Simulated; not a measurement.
Run report: TiRh, single-point calculation

The run: single-point calculation of TiRh (Pm-3m, 2 atoms in the cell). Method and program: DFT, PBEsol, all-electron LAPW, no spin polarisation.

The structure derives from a Materials Project entry. Figures and captions count atoms from 1; the log counts them from 0 in places.

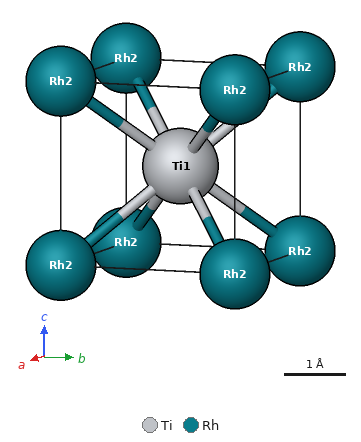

The structure (ball-and-stick view of the cell of the calculation, seen slightly off an axis; atoms are numbered from 1 in the order of the input).

Input file:
```yaml
crystal:
  lattice:
    - [3.07198114591, 0.0, 0.0]
    - [0.0, 3.07198114591, 0.0]
    - [0.0, 0.0, 3.07198114591]
  atoms:
    - { symbol: Ti, position: [0.5, 0.5, 0.5] }
    - { symbol: Rh, position: [0.0, 0.0, 0.0] }
kpoints:
  mp_grid: { grid: [12, 12, 12] }
scf:
  occupations: { method: fermi_dirac, width: 0.1 }
hamiltonian:
  xc: pbesol
  pseudopotentials: { kind: all_electron, lapw: { basis_error: 0.001 } }
output:
  forces: true
  stress: true
  eigenvalues: true
  eigenstates:
    nscf_kmesh: { grid: [20, 20, 20] }
    de_dk: true
    e_range: [-14, 14]
  optics:
    e_range: [0, 20]
    de: 0.2
    sigma: 0.2
    bands: { spectra_wanted_up_to: 20 }
    nscf_kmesh: { grid: [20, 20, 20] }
    drude_damping: 0.2
checkpoint:
  write: ck
  write_wavefunctions: false
```

Run on 1 thread of Arm Neoverse V2, 112 GiB of memory available, shared host.

Launched with:
```bash
dft run input.yaml --threads 1 --pin off --max-ram 3072MiB --backend cpu --events-out ev --progress --plain --runs-dir out
```

Output:
```
LAPW: plane waves up to 8.433 Å⁻¹, error target 1.0e-3 eV per atom; small_component_spin mean_spin; Ti in spheres of 1.303 Å, 12 of its electrons in bands, Dirac shells []; Rh in spheres of 1.358 Å, 27 of its electrons in bands, Dirac shells [] (how accurate: hamiltonian.pseudopotentials.lapw.basis_error, Limitations)
Engine: dft, aarch64-unknown-linux-gnu
Pseudopotentials: kind: all_electron
Pseudopotential: Ti, LAPW, valence charge 12, lapw/all_electron/scalar/gaussian/Ti, Koelling and Harmon's equation, gaussian nucleus
Pseudopotential: Rh, LAPW, valence charge 27, lapw/all_electron/scalar/gaussian/Rh, Koelling and Harmon's equation, gaussian nucleus
Functional definition: PBEsol
  exchange = pbesol_x
  correlation = pbesol_c
Crystal: 2 atoms, lattice volume = 28.990 Å³
Basis set: ecut = 270.9256081909813 eV, 257 PW (Γ), exchange–correlation at level 2
Bands: 24, of which v1, the nominal top of the filled ones, is band 20 counted from 1 (19 counted from 0)
Symmetry: 48 space group operations
Space group: Pm-3m (ITA 221), of the structure as read, at distance tolerance 3.1e-5 Å
k-points: 84 of 1728
Non-local potential: Ti, projectors of the file, none
Non-local potential: Rh, projectors of the file, none
Initial density: superposition of atomic densities (chi_scale 0.1, normalization cell, long waves kept (reshape's long-wave potential 0.00 eV rms))
Initial wavefunctions: plane waves of lowest kinetic energy (no species holds an atomic orbital)
Functional: x = pbesol(κ = 0.804, μ = 0.12345679012345678), c = pbesol(β = 0.046)
iter 1 solved again at ethr=3.12e-3 eV; its pass at ethr=1.00e-1 eV (dr2=1.22e0 eV) is discarded
SCF iter   1: F=—  HF=-153333.335120 eV  |F-HF|=—  |Δ(HF+E_count)|=         —  Δρ=5.95e-2  dr2=1.22e0  ethr=3.12e-3  ⟨swp⟩=2.0  Hψ=13608  notcnv=0
preconditioner: auto → none  [metal: Δε(μ)=0.026 eV  Ē_g=4.934 eV  σ=0.100 eV  W_gap=0.06  n_scr=6 (ndim 8)  ℏωp=24.9 eV  f_vac=0.000  D(μ)=3.29/eV (n_scr^D=32)  sad-step TF]
SCF iter   2: F=—  HF=-153334.729757 eV  |F-HF|=—  |Δ(HF+E_count)|=    1.39e0  Δρ=9.83e-2  dr2=4.94e0  ethr=3.12e-3  ⟨swp⟩=2.4  Hψ=6008  notcnv=0  recentre
iter 3 solved again at ethr=2.82e-4 eV; its pass at ethr=3.12e-3 eV (dr2=1.10e-1 eV) is discarded
SCF iter   3: F=—  HF=-153332.331993 eV  |F-HF|=—  |Δ(HF+E_count)|=    2.40e0  Δρ=1.96e-2  dr2=1.10e-1  ethr=2.82e-4  ⟨swp⟩=2.0  Hψ=10227  notcnv=0
SCF iter   4: F=—  HF=-153332.240915 eV  |F-HF|=—  |Δ(HF+E_count)|=         —  Δρ=3.50e-3  dr2=2.02e-3  ethr=2.82e-4  ⟨swp⟩=2.0  Hψ=6121  notcnv=0
the basis was enlarged: its passes take 388.0 KiB over the memory plan, 1 of 1 planned eigensolver slots
SCF iter   5: F=—  HF=-153332.240209 eV  |F-HF|=—  |Δ(HF+E_count)|=   7.06e-4  Δρ=2.48e-3  dr2=3.22e-3  ethr=5.19e-6  ⟨swp⟩=2.0  Hψ=6163  notcnv=0
SCF iter   6: F=—  HF=-153332.239432 eV  |F-HF|=—  |Δ(HF+E_count)|=   7.77e-4  Δρ=4.77e-4  dr2=1.07e-4  ethr=5.19e-6  ⟨swp⟩=2.0  Hψ=6164  notcnv=0
SCF iter   7: F=—  HF=-153332.239406 eV  |F-HF|=—  |Δ(HF+E_count)|=   2.67e-5  Δρ=3.25e-4  dr2=5.58e-5  ethr=2.75e-7  ⟨swp⟩=2.0  Hψ=6166  notcnv=0
SCF iter   8: F=—  HF=-153332.239394 eV  |F-HF|=—  |Δ(HF+E_count)|=   1.18e-5  Δρ=9.05e-5  dr2=4.30e-6  ethr=1.43e-7  ⟨swp⟩=2.0  Hψ=6163  notcnv=0
SCF iter   9: F=—  HF=-153332.239393 eV  |F-HF|=—  |Δ(HF+E_count)|=   8.44e-7  Δρ=1.27e-5  dr2=7.78e-8  ethr=1.10e-8  ⟨swp⟩=2.0  Hψ=6163  notcnv=0
SCF iter  10: F=—  HF=-153332.239393 eV  |F-HF|=—  |Δ(HF+E_count)|=   1.13e-8  Δρ=2.92e-6  dr2=4.23e-9  ethr=2.00e-10  ⟨swp⟩=2.0  Hψ=6165  notcnv=0
SCF iter  11: F=—  HF=-153332.239393 eV  |F-HF|=—  |Δ(HF+E_count)|=  7.28e-10  Δρ=1.89e-7  dr2=1.42e-11  ethr=1.08e-11  ⟨swp⟩=2.0  Hψ=6164  notcnv=0
SCF iter  12: F=-153332.239393 eV  HF=-153332.239393 eV  |F-HF|=2.91e-11  |Δ(HF+E_count)|=  2.04e-10  Δρ=1.27e-8  dr2=5.59e-14  ethr=4.61e-12 (applied; sched 1.00e-12)  ⟨swp⟩=2.0  Hψ=6163  notcnv=0
SCF 1 converged in 12 iterations: F = -153332.239393 eV  dr2 = 5.59e-14
```

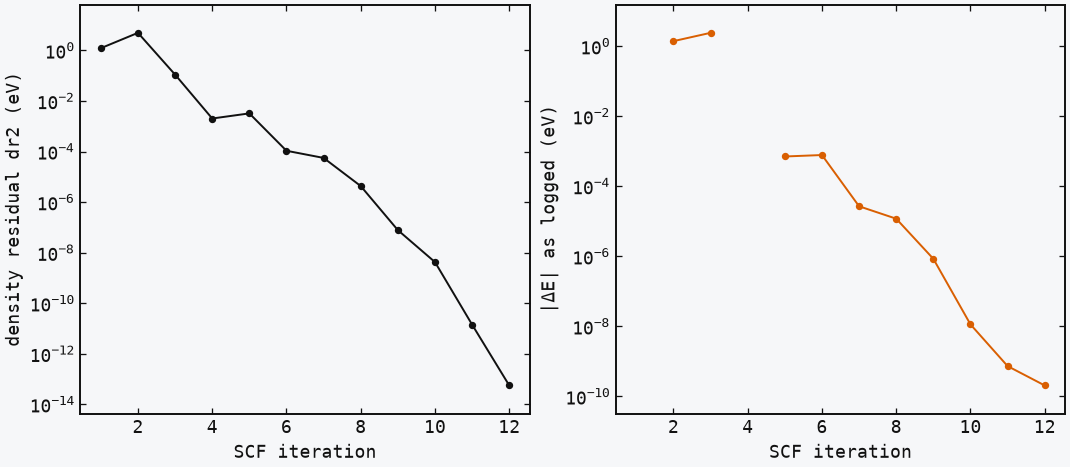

Convergence of the self-consistent field: density residual dr2 and size of the energy change against the SCF iteration. The residual comes down, with one marked jump up, by a factor of about 4, at step 2.

```
NSCF: frozen V_eff on 286 k-points
NSCF: frozen V_eff on 286 k-points
SCF converged after 12 iterations
Free energy (F): -153332.239393 eV
Harris-Foulkes:  -153332.239393 eV  (|F-HF|=2.91e-11)
Internal energy: -153332.152224 eV  (E = F + TS)
E sigma→0 (E₀):  -153332.195808 eV
Entropy (-TS):   -0.087170 eV (-43.585 meV/atom)
Fermi energy:    20.439079 eV
--- Per-component energies (eV) ---
  E_band       = -2972.634708
  E_kinetic    = 158972.119521
  E_xc         = -4838.211744
  E_electrostatic = -307466.060000  (all electrons and nuclei)
  E_smearing   = -0.087170  (= −TS)
  E_closure    = 0.000000  (closes the sum)
  E_atoms      = -153315.383063  (free atoms, spherical and without spin; not in F)
  Σ components = -153332.239393   (vs F -153332.239393, Δ=0.00e0)
  Basis errors (estimates in eV, not in F): energy 2.0e-4 per atom: plane waves 1.7e-4 (8.8e-5 summed), levels above the bands 7.9e-16, relativity 2.0e-8, radial functions 2.9e-5, core shells 5.2e-7; eigenvalues (radial functions only) 2.1e-6; not estimated: angular momenta, meshes, grids; target (lapw.basis_error) 1.0e-3; muffin-tin radii Ti 1.303 Å, Rh 1.358 Å
--- Forces (eV/Å), atoms counted from 1 ---
  atom   1  Ti    -0.00000000     0.00000000     0.00000000
  atom   2  Rh    -0.00000000     0.00000000    -0.00000000
  max |Σ_I F_I| component: 1.84e-30 eV/Å
--- Stress (GPa, compression-positive) ---
       -0.061626       0.000000       0.000000
        0.000000      -0.061626       0.000000
        0.000000       0.000000      -0.061626
  P = ⅓ Tr σ = -0.0616 GPa (-0.616 kbar)
--- Band table (eV; the first three rows and the last of 84) ---
  k-point 0: bands = ["-276.6990", "-276.6990", "-276.6795", "-276.6795", "-276.6795", "-58.4887", "-36.8213", "-26.3740", "-26.3740", "-26.3740", "-13.0662", "-13.0662", "-13.0662", "12.7139", "14.9688", "14.9688", "17.9725", "17.9725", "17.9725", "21.2495", "21.2495", "23.0278", "23.0278", "23.0278"]
  k-point 1: bands = ["-276.6990", "-276.6990", "-276.6795", "-276.6795", "-276.6795", "-58.4882", "-36.8201", "-26.3800", "-26.3732", "-26.3732", "-13.0828", "-13.0659", "-13.0659", "12.8548", "15.0310", "15.0652", "17.9486", "17.9486", "18.0101", "21.1367", "21.2901", "22.8011", "22.8011", "22.9668"]
  k-point 2: bands = ["-276.6990", "-276.6990", "-276.6795", "-276.6795", "-276.6795", "-58.4870", "-36.8170", "-26.3965", "-26.3711", "-26.3711", "-13.1280", "-13.0650", "-13.0650", "13.2617", "15.2122", "15.3368", "17.8858", "17.8858", "18.1172", "20.8187", "21.3945", "22.2704", "22.2704", "22.7962"]
  k-point 83: bands = ["-276.6990", "-276.6990", "-276.6795", "-276.6795", "-276.6795", "-58.4688", "-36.7565", "-26.4529", "-26.4529", "-26.4529", "-13.2610", "-13.2610", "-13.2610", "16.2336", "16.2336", "16.2336", "18.5209", "18.5209", "18.5209", "19.6288", "19.6288", "22.9765", "22.9765", "28.8064"]
--- Fermi surface from the table of eigenstates, both spin states counted (twice the sheets' area in a run without spin) ---
  How far the three rows differ hints at the mesh's error and does not bound it.
  reading                E - E_F (eV)   area (Å⁻²)  resistivity times mean free path along x, y, z (Ω·m²), under one mean free path over the surface
  by tetrahedra                0.0253       57.228  5.3420e-16  5.3420e-16  5.3420e-16
  by the states' slopes        0.0163       57.064  5.3574e-16  5.3574e-16  5.3574e-16
  on every second point        0.0412       54.737  5.5852e-16  5.5852e-16  5.5852e-16
```

Results in brief:

```json
{"quantity": "outcome", "value": "converged"}
{"quantity": "space group (tolerance 0.01 Å)", "value": "Pm-3m (221)"}
{"quantity": "electrons in bands (core shells apart)", "value": "39"}
{"quantity": "free energy", "value": "−153332.2394 eV"}
{"quantity": "Fermi energy", "value": "20.439 eV"}
{"quantity": "pressure", "value": "−0.06 GPa"}
{"quantity": "largest force (length of the vector)", "value": "under 0.001 eV/Å"}
{"quantity": "wall time", "value": "2.3 min"}
{"quantity": "peak memory", "value": "0.51 GiB"}
```

Settings chosen away from the usual ones: kpoints.mp_grid.grid = [12, 12, 12]. Warnings of the run: the optical spectrum is taken on partly filled bands.
